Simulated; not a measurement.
## Molecular dynamics, with input and output: CuAsNH5

- system: CuAsNH5 (Cu(AsH3)(NH2))
- method: RKS PBE-d4/def2-SVP

The geometry comes from this level: PBE0-D4/def2-SVP. Figures and captions count atoms from 1; the log counts them from 0 in places.

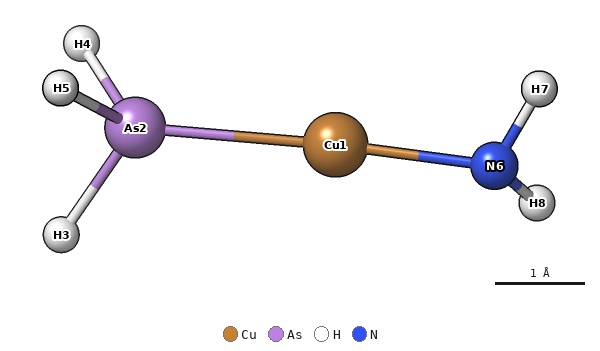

The starting structure (ball-and-stick view, seen at a tilt; atoms are numbered from 1 in the order of the input). Sticks mark near contacts.

Results in brief:

```json
{"quantity": "outcome", "value": "finished"}
{"quantity": "mean temperature over the second half", "value": "159 K"}
{"quantity": "trajectory", "value": "15 steps, 7.5 fs"}
{"quantity": "ensemble", "value": "nvt_langevin"}
{"quantity": "temperature in the input", "value": "300 K"}
{"quantity": "time step", "value": "0.5 fs"}
{"quantity": "potential energy (last step)", "value": "−107020.5343 eV"}
{"quantity": "mean-field energy (last step)", "value": "−107020.3935 eV"}
{"quantity": "dispersion energy (last step)", "value": "−0.1408 eV"}
{"quantity": "SCF solution under orbital rotations (last step)", "value": "stable"}
{"quantity": "largest force (length of the vector) (last step)", "value": "2.552 eV/Å"}
{"quantity": "dipole moment (last step)", "value": "4.36 D"}
{"quantity": "hardware", "value": "4 threads of Arm Neoverse V1, 23 GiB of memory available, shared host"}
{"quantity": "wall time", "value": "20 s (CPU time 72 s)"}
{"quantity": "peak memory", "value": "0.16 GiB"}
```

Remarks:

So short a trajectory is not equilibrated. The logged temperature at the start can lie below the typed one, since it is counted over all degrees of freedom. The temperature stays far from the 300 K of the thermostat over the second half: the run isn't equilibrated.

The input:
```yaml
crystal:
  periodic: [false, false, false]
  atoms:
    - {symbol: Cu, position_ang: [0.004196, -0.069404, -0.629603]}
    - {symbol: As, position_ang: [-0.001634, -0.033436, 1.643125]}
    - {symbol: H, position_ang: [-1.204825, -0.543148, 2.405499]}
    - {symbol: H, position_ang: [0.136315, 1.274326, 2.390849]}
    - {symbol: H, position_ang: [1.044921, -0.793042, 2.429298]}
    - {symbol: N, position_ang: [0.004218, -0.231127, -2.445791]}
    - {symbol: H, position_ang: [0.817781, 0.190999, -2.895749]}
    - {symbol: H, position_ang: [-0.800961, 0.204822, -2.897619]}
basis:
  gaussian: {orbitals: def2-SVP}
hamiltonian: {xc: {name: PBE}, dispersion: d4}
md: {timestep: 0.5 fs, n_steps: 15, ensemble: nvt_langevin, temperature: 300, initial_velocities: maxwell_boltzmann, friction: 0.01, seed: 554}
scf: {omitted_lower_state_checks: [starts]}
```

Launched with:
```bash
dft run in.yaml --threads 4 --pin off --events-out ev --progress --plain --max-ram 3916MiB
```

What the program printed:
```
Functional definition: PBE
  name "PBE"
  cite "Perdew, Burke & Ernzerhof, Phys. Rev. Lett. 77, 3865 (1996) doi:10.1103/PhysRevLett.77.3865"
  parent pbe
  parameter kappa = 0.804
  parameter beta = 0.06672455060314922
  exchange = pbe_x(kappa = kappa, mu = beta*pi^2/3)
  correlation = pbe_c(beta = beta)
these checks for a lower state are left out or cut short: starts
1209 factors; their error is unknown
mean field evaluation 1: about -107008.7082 eV, gradient 7.6e1 eV
mean field evaluation 2: about -106569.0957 eV, gradient 4.3e2 eV
mean field evaluation 4: about -107016.6750 eV, gradient 4.9e1 eV
mean field evaluation 8: about -107020.5881 eV, gradient 2.2e-1 eV
mean field evaluation 16: about -107020.5211 eV, gradient 1.7e-3 eV
mean field -107020.52110526 eV, -3932.9316095036 hartree, gradient 3.4e-5 eV, S^2 0.000000; 0 other end points of the search recorded, 0 dependent functions left out
the calculation of the forces begins
reference -107020.52115814 eV, -3932.9316114471 hartree; 37, 37 occupied and 65, 65 virtual orbitals, 1209 factors
md step     0: t =     0.00 fs  T =   262.5 K  F+E_penalty+E_count = -107020.66202827 eV  E_kin = 0.271446 eV  (28 SCF iters)
these checks for a lower state are left out or cut short: starts, cluster_reference, orbital_swaps, neighbouring_geometries, increment
1209 factors; their error is unknown
mean field -107020.51058372 eV, -3932.9312228440 hartree, gradient 1.2e-5 eV, S^2 0.000000; 0 other end points of the search recorded, 0 dependent functions left out
[... from here on the field's lines of each further geometry are left out, up to the last ...]
md step     1: t =     0.50 fs  T =   250.2 K  F+E_penalty+E_count = -107020.65157021 eV  E_kin = 0.258759 eV  (31 SCF iters)
md step     2: t =     1.00 fs  T =   232.9 K  F+E_penalty+E_count = -107020.63730045 eV  E_kin = 0.240811 eV  (32 SCF iters)
md step     3: t =     1.50 fs  T =   219.1 K  F+E_penalty+E_count = -107020.62187128 eV  E_kin = 0.226552 eV  (31 SCF iters)
md step     4: t =     2.00 fs  T =   204.0 K  F+E_penalty+E_count = -107020.60665287 eV  E_kin = 0.210982 eV  (32 SCF iters)
md step     5: t =     2.50 fs  T =   190.9 K  F+E_penalty+E_count = -107020.59273971 eV  E_kin = 0.197452 eV  (31 SCF iters)
md step     6: t =     3.00 fs  T =   186.6 K  F+E_penalty+E_count = -107020.58026398 eV  E_kin = 0.192918 eV  (31 SCF iters)
md step     7: t =     3.50 fs  T =   174.9 K  F+E_penalty+E_count = -107020.56766842 eV  E_kin = 0.180838 eV  (32 SCF iters)
md step     8: t =     4.00 fs  T =   158.3 K  F+E_penalty+E_count = -107020.55438514 eV  E_kin = 0.163682 eV  (32 SCF iters)
md step     9: t =     4.50 fs  T =   151.6 K  F+E_penalty+E_count = -107020.54202495 eV  E_kin = 0.156809 eV  (32 SCF iters)
md step    10: t =     5.00 fs  T =   150.0 K  F+E_penalty+E_count = -107020.53113132 eV  E_kin = 0.155067 eV  (32 SCF iters)
md step    11: t =     5.50 fs  T =   157.5 K  F+E_penalty+E_count = -107020.52200521 eV  E_kin = 0.162911 eV  (32 SCF iters)
md step    12: t =     6.00 fs  T =   157.7 K  F+E_penalty+E_count = -107020.51571151 eV  E_kin = 0.163089 eV  (31 SCF iters)
md step    13: t =     6.50 fs  T =   153.3 K  F+E_penalty+E_count = -107020.51462733 eV  E_kin = 0.158564 eV  (31 SCF iters)
md step    14: t =     7.00 fs  T =   158.2 K  F+E_penalty+E_count = -107020.52059739 eV  E_kin = 0.163632 eV  (31 SCF iters)
the calculation of the forces begins
reference -107020.39352779 eV, -3932.9269211182 hartree; 37, 37 occupied and 65, 65 virtual orbitals, 1209 factors
these checks for a lower state are left out or cut short: starts
1209 factors; their error is unknown
mean field -107020.39347523 eV, -3932.9269191865 hartree, gradient 2.7e-5 eV, S^2 0.000000; 0 other end points of the search recorded, 0 dependent functions left out
the calculation of the forces begins
reference -107020.39352779 eV, -3932.9269211182 hartree; 37, 37 occupied and 65, 65 virtual orbitals, 1209 factors
md step    15: t =     7.50 fs  T =   185.8 K  F+E_penalty+E_count = -107020.53428438 eV  E_kin = 0.192152 eV  (13 SCF iters)
```

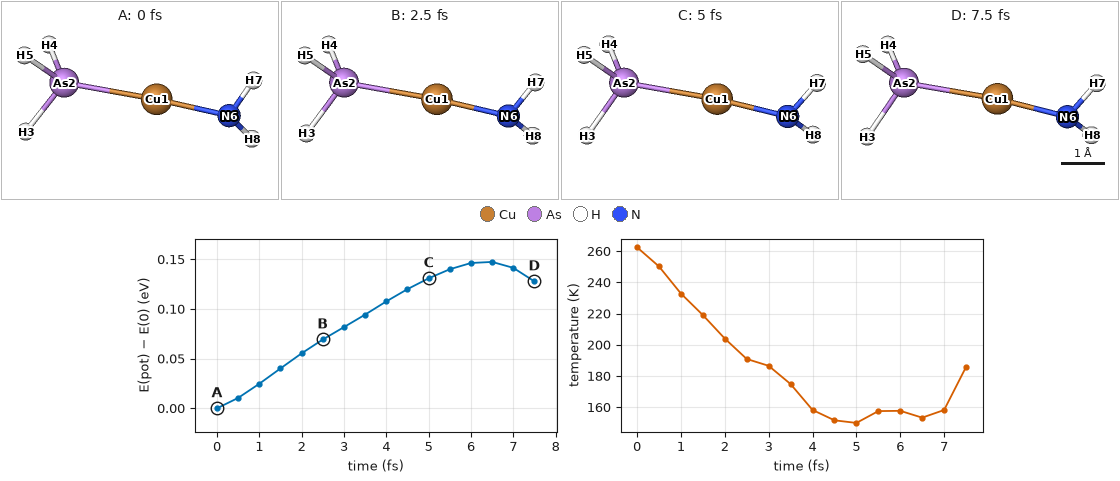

Frames of the molecular dynamics (ball-and-stick, seen at a tilt) above the curves, on which the letters mark them. The trajectory kept here has 16 frames over 7.5 fs. The temperature starts at 262 K, ranges from 150 to 262 K and averages 159 K over the second half. The potential energy ends 0.128 eV above its first value. After an unweighted best fit of the last frame on the first, the root-mean-square displacement is 0.08 Å.

```
Total energy: -107020.53433694 eV, -3932.9320957590 hartree
Atom 0 at     0.010925    -0.046051    -0.642511 Å, force     0.195189     0.137792     0.925372 eV/Å
Atom 1 at    -0.004393    -0.048004     1.648873 Å, force     0.013107    -0.431338     0.089805 eV/Å
Atom 2 at    -1.271455    -0.667646     2.332959 Å, force     0.538918     0.355720    -0.053300 eV/Å
Atom 3 at     0.114387     1.269476     2.438703 Å, force    -0.136157    -0.242852     0.007511 eV/Å
Atom 4 at     1.088834    -0.834359     2.452532 Å, force    -0.470781     0.300401    -0.248785 eV/Å
Atom 5 at    -0.012924    -0.238618    -2.416522 Å, force    -0.116693     1.221927    -2.237027 eV/Å
Atom 6 at     0.771872     0.197262    -2.983656 Å, force    -0.268585    -0.626500     0.901599 eV/Å
Atom 7 at    -0.782584     0.348289    -2.853218 Å, force     0.245002    -0.715151     0.614824 eV/Å
Dipole moment:     0.001415     0.249186     0.871862 e Å
Checks for a lower state left out: starts
```

Trajectory as extended XYZ (Å, eV, eV/Å), 16 frames, from step=0 to step=15:
```
8
Properties=species:S:1:pos:R:3:forces:R:3 step=0 time_fs=0.0 energy=-107020.66203 temperature=262.5
Cu    0.0042   -0.0694   -0.6296   -0.0027   0.0378   0.0593
As   -0.0016   -0.0334    1.6431   -0.0039  -0.0482  -0.6565
H    -1.2048   -0.5431    2.4055   -0.2334  -0.0831   0.1794
H     0.1363    1.2743    2.3908    0.0280   0.2509   0.1822
H     1.0449   -0.7930    2.4293    0.2119  -0.1349   0.1967
N     0.0042   -0.2311   -2.4458   -0.0028  -0.3718   0.3199
H     0.8178    0.1910   -2.8957    0.3345   0.1723  -0.1403
H    -0.8010    0.2048   -2.8976   -0.3317   0.1769  -0.1408
8
Properties=species:S:1:pos:R:3:forces:R:3 step=1 time_fs=0.5 energy=-107020.65157 temperature=250.2
Cu    0.0045   -0.0681   -0.6305    0.0068   0.0522   0.1199
As   -0.0017   -0.0345    1.6436   -0.1237  -0.0757  -0.7372
H    -1.2091   -0.5551    2.3987   -0.1781  -0.0492   0.1609
H     0.1351    1.2689    2.3919    0.0137   0.3062   0.2176
H     1.0422   -0.7890    2.4265    0.2870  -0.1995   0.2521
N     0.0035   -0.2317   -2.4434    0.0237  -0.4277   0.2899
H     0.8037    0.1964   -2.9040    0.5744   0.1813  -0.1383
H    -0.7868    0.2165   -2.8999   -0.6037   0.2125  -0.1650
8
Properties=species:S:1:pos:R:3:forces:R:3 step=2 time_fs=1.0 energy=-107020.63730 temperature=232.9
Cu    0.0048   -0.0667   -0.6316    0.0185   0.0678   0.1884
As   -0.0017   -0.0355    1.6442   -0.2220  -0.0942  -0.7943
H    -1.2137   -0.5661    2.3917   -0.1241  -0.0167   0.1445
H     0.1339    1.2648    2.3936   -0.0001   0.3364   0.2403
H     1.0402   -0.7869    2.4243    0.3407  -0.2469   0.2935
N     0.0026   -0.2324   -2.4407    0.0669  -0.4349   0.1993
H     0.7913    0.2017   -2.9129    0.7408   0.1585  -0.1042
H    -0.7744    0.2285   -2.9014   -0.8207   0.2301  -0.1675
8
Properties=species:S:1:pos:R:3:forces:R:3 step=3 time_fs=1.5 energy=-107020.62187 temperature=219.1
Cu    0.0051   -0.0654   -0.6328    0.0321   0.0846   0.2625
As   -0.0018   -0.0366    1.6447   -0.2981  -0.0917  -0.8327
H    -1.2181   -0.5761    2.3846   -0.0770   0.0113   0.1336
H     0.1325    1.2624    2.3958   -0.0138   0.3372   0.2476
H     1.0392   -0.7858    2.4220    0.3790  -0.2816   0.3260
N     0.0017   -0.2330   -2.4380    0.1285  -0.3832   0.0390
H     0.7808    0.2074   -2.9222    0.8246   0.0988  -0.0314
H    -0.7638    0.2411   -2.9020   -0.9752   0.2245  -0.1445
8
Properties=species:S:1:pos:R:3:forces:R:3 step=4 time_fs=2.0 energy=-107020.60665 temperature=204.0
Cu    0.0054   -0.0641   -0.6339    0.0462   0.1020   0.3369
As   -0.0019   -0.0377    1.6451   -0.3554  -0.0715  -0.8446
H    -1.2219   -0.5863    2.3780   -0.0311   0.0393   0.1240
H     0.1307    1.2620    2.3983   -0.0290   0.3064   0.2387
H     1.0395   -0.7854    2.4197    0.4014  -0.3023   0.3475
N     0.0009   -0.2339   -2.4352    0.1752  -0.2749  -0.1820
H     0.7717    0.2131   -2.9320    0.8508   0.0145   0.0677
H    -0.7553    0.2539   -2.9022   -1.0580   0.1865  -0.0883
8
Properties=species:S:1:pos:R:3:forces:R:3 step=5 time_fs=2.5 energy=-107020.59274 temperature=190.9
Cu    0.0058   -0.0629   -0.6350    0.0603   0.1193   0.4135
As   -0.0020   -0.0388    1.6456   -0.3977  -0.0534  -0.8219
H    -1.2263   -0.5963    2.3723    0.0252   0.0726   0.1086
H     0.1294    1.2628    2.4011   -0.0451   0.2543   0.2191
H     1.0407   -0.7862    2.4181    0.3995  -0.3044   0.3517
N     0.0003   -0.2348   -2.4322    0.2041  -0.1116  -0.4611
H     0.7644    0.2186   -2.9418    0.8209  -0.0911   0.1903
H    -0.7489    0.2665   -2.9022   -1.0672   0.1143  -0.0002
8
Properties=species:S:1:pos:R:3:forces:R:3 step=6 time_fs=3.0 energy=-107020.58026 temperature=186.6
Cu    0.0062   -0.0615   -0.6359    0.0751   0.1358   0.4915
As   -0.0022   -0.0398    1.6460   -0.4239  -0.0373  -0.7613
H    -1.2321   -0.6055    2.3667    0.0933   0.1107   0.0876
H     0.1287    1.2647    2.4047   -0.0622   0.1809   0.1870
H     1.0426   -0.7884    2.4179    0.3704  -0.2876   0.3369
N    -0.0004   -0.2357   -2.4292    0.2072   0.0951  -0.7810
H     0.7591    0.2234   -2.9510    0.7476  -0.2084   0.3257
H    -0.7446    0.2796   -2.9016   -1.0075   0.0108   0.1135
8
Properties=species:S:1:pos:R:3:forces:R:3 step=7 time_fs=3.5 energy=-107020.56767 temperature=174.9
Cu    0.0067   -0.0600   -0.6368    0.0895   0.1512   0.5672
As   -0.0024   -0.0408    1.6464   -0.4432  -0.0340  -0.6673
H    -1.2394   -0.6141    2.3617    0.1794   0.1563   0.0571
H     0.1283    1.2674    2.4088   -0.0792   0.0958   0.1486
H     1.0452   -0.7918    2.4190    0.3164  -0.2532   0.3052
N    -0.0013   -0.2367   -2.4262    0.2075   0.3357  -1.1289
H     0.7555    0.2281   -2.9598    0.6289  -0.3382   0.4770
H    -0.7427    0.2921   -2.9007   -0.8993  -0.1135   0.2411
8
Properties=species:S:1:pos:R:3:forces:R:3 step=8 time_fs=4.0 energy=-107020.55438 temperature=158.3
Cu    0.0073   -0.0586   -0.6376    0.1027   0.1639   0.6352
As   -0.0025   -0.0417    1.6468   -0.4490  -0.0587  -0.5508
H    -1.2470   -0.6227    2.3580    0.2749   0.2066   0.0199
H     0.1276    1.2703    2.4121   -0.0933   0.0143   0.1136
H     1.0490   -0.7965    2.4210    0.2374  -0.1982   0.2550
N    -0.0025   -0.2375   -2.4236    0.2124   0.5847  -1.4732
H     0.7534    0.2318   -2.9683    0.4770  -0.4698   0.6334
H    -0.7429    0.3037   -2.8993   -0.7621  -0.2429   0.3668
8
Properties=species:S:1:pos:R:3:forces:R:3 step=9 time_fs=4.5 energy=-107020.54203 temperature=151.6
Cu    0.0078   -0.0571   -0.6383    0.1152   0.1721   0.6942
As   -0.0027   -0.0426    1.6471   -0.4202  -0.1157  -0.4219
H    -1.2538   -0.6312    2.3551    0.3615   0.2531  -0.0146
H     0.1260    1.2727    2.4150   -0.1039  -0.0523   0.0870
H     1.0545   -0.8020    2.4248    0.1293  -0.1203   0.1817
N    -0.0041   -0.2382   -2.4215    0.2043   0.8193  -1.7827
H     0.7532    0.2337   -2.9756    0.3131  -0.5852   0.7738
H    -0.7454    0.3145   -2.8972   -0.5993  -0.3709   0.4825
8
Properties=species:S:1:pos:R:3:forces:R:3 step=10 time_fs=5.0 energy=-107020.53113 temperature=150.0
Cu    0.0083   -0.0554   -0.6390    0.1288   0.1765   0.7449
As   -0.0029   -0.0434    1.6474   -0.3585  -0.1783  -0.2984
H    -1.2594   -0.6387    2.3514    0.4253   0.2875  -0.0366
H     0.1239    1.2744    2.4183   -0.1122  -0.1092   0.0638
H     1.0607   -0.8078    2.4300    0.0082  -0.0339   0.0978
N    -0.0058   -0.2387   -2.4198    0.1717   1.0277  -2.0449
H     0.7545    0.2335   -2.9814    0.1515  -0.6748   0.8885
H    -0.7499    0.3242   -2.8939   -0.4148  -0.4956   0.5848
8
Properties=species:S:1:pos:R:3:forces:R:3 step=11 time_fs=5.5 energy=-107020.52201 temperature=157.5
Cu    0.0088   -0.0536   -0.6397    0.1429   0.1769   0.7905
As   -0.0032   -0.0442    1.6477   -0.2782  -0.2389  -0.1786
H    -1.2637   -0.6456    2.3478    0.4732   0.3141  -0.0512
H     0.1215    1.2758    2.4217   -0.1193  -0.1624   0.0415
H     1.0676   -0.8138    2.4357   -0.1171   0.0557   0.0093
N    -0.0073   -0.2390   -2.4184    0.1088   1.1994  -2.2513
H     0.7568    0.2311   -2.9860    0.0051  -0.7321   0.9703
H    -0.7565    0.3325   -2.8893   -0.2155  -0.6128   0.6695
8
Properties=species:S:1:pos:R:3:forces:R:3 step=12 time_fs=6.0 energy=-107020.51571 temperature=157.7
Cu    0.0094   -0.0517   -0.6404    0.1564   0.1724   0.8325
As   -0.0036   -0.0452    1.6479   -0.1973  -0.3027  -0.0746
H    -1.2673   -0.6525    2.3443    0.5123   0.3376  -0.0619
H     0.1194    1.2763    2.4247   -0.1258  -0.2018   0.0268
H     1.0743   -0.8195    2.4413   -0.2342   0.1389  -0.0747
N    -0.0088   -0.2392   -2.4174    0.0568   1.3153  -2.3846
H     0.7604    0.2269   -2.9884   -0.1299  -0.7620   1.0211
H    -0.7638    0.3391   -2.8827   -0.0383  -0.6976   0.7154
8
Properties=species:S:1:pos:R:3:forces:R:3 step=13 time_fs=6.5 energy=-107020.51463 temperature=153.3
Cu    0.0100   -0.0498   -0.6411    0.1694   0.1646   0.8694
As   -0.0039   -0.0461    1.6482   -0.1196  -0.3599   0.0020
H    -1.2697   -0.6587    2.3404    0.5349   0.3521  -0.0647
H     0.1174    1.2751    2.4285   -0.1308  -0.2244   0.0185
H     1.0803   -0.8249    2.4461   -0.3328   0.2076  -0.1463
N    -0.0102   -0.2392   -2.4168    0.0131   1.3591  -2.4301
H     0.7644    0.2200   -2.9889   -0.2279  -0.7580   1.0319
H    -0.7704    0.3439   -2.8746    0.0937  -0.7410   0.7194
8
Properties=species:S:1:pos:R:3:forces:R:3 step=14 time_fs=7.0 energy=-107020.52060 temperature=158.2
Cu    0.0105   -0.0479   -0.6419    0.1823   0.1533   0.9010
As   -0.0042   -0.0471    1.6485   -0.0495  -0.4015   0.0612
H    -1.2710   -0.6638    2.3370    0.5446   0.3582  -0.0632
H     0.1155    1.2729    2.4335   -0.1337  -0.2410   0.0098
H     1.0852   -0.8300    2.4499   -0.4130   0.2628  -0.2055
N    -0.0116   -0.2391   -2.4165   -0.0380   1.3277  -2.3826
H     0.7683    0.2104   -2.9874   -0.2779  -0.7147   0.9952
H    -0.7766    0.3467   -2.8648    0.1851  -0.7449   0.6841
8
Properties=species:S:1:pos:R:3:forces:R:3 step=15 time_fs=7.5 energy=-107020.53428 temperature=185.8
Cu    0.0109   -0.0461   -0.6425    0.1952   0.1378   0.9254
As   -0.0044   -0.0480    1.6489    0.0131  -0.4313   0.0898
H    -1.2715   -0.6676    2.3330    0.5389   0.3557  -0.0533
H     0.1144    1.2695    2.4387   -0.1362  -0.2429   0.0075
H     1.0888   -0.8344    2.4525   -0.4708   0.3004  -0.2488
N    -0.0129   -0.2386   -2.4165   -0.1167   1.2219  -2.2370
H     0.7719    0.1973   -2.9837   -0.2686  -0.6265   0.9016
H    -0.7826    0.3483   -2.8532    0.2450  -0.7152   0.6148
```
